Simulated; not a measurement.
# Magnetic transition of KNiF₃ from computed couplings

KNiF₃ in the cubic space group Pm3̄m, with a = 4.000 Å. Exchange couplings were computed with PBEsol+U (a plane-wave cutoff of 420 eV and 4 × 8 × 8 k-points for the magnetic cell of 10 atoms), with U = 6 eV on Ni d, in the antiferromagnetic state. A classical Heisenberg model with these couplings (pairs out to 5.7 Å, 768 spins in a periodic cell) was then sampled by Monte Carlo. The order parameter is 1 when all spins follow the pattern of the state that the couplings come from.

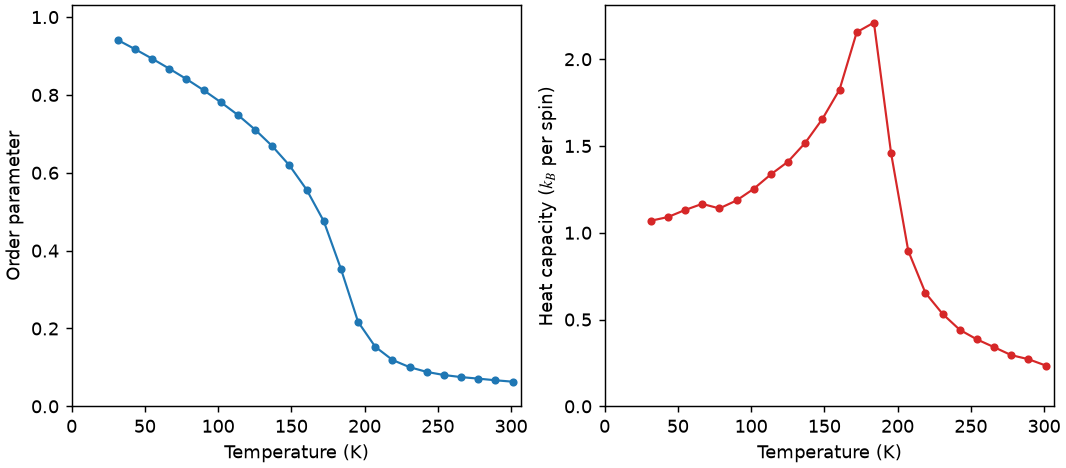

The heat capacity is highest at 184 K, and the order parameter falls through one half at 169 K. Mean-field theory with the same couplings gives 262 K, 42 % more: it leaves out fluctuations, and the small cell moves the peak down by a few per cent too. The measured Néel temperature is about 245 K (arXiv:2110.13026); the peak computed here lies 25 % below it.

Measured cost: 89 s on 8 threads of Arm Neoverse V2, shared host (SCF, exchange couplings and bands, from a saved state, PBEsol+U, spin-polarised, KNiF3, 10 atoms, k-mesh 4×8×8, cutoff 420 eV). The earlier runs whose files it reads are not counted.
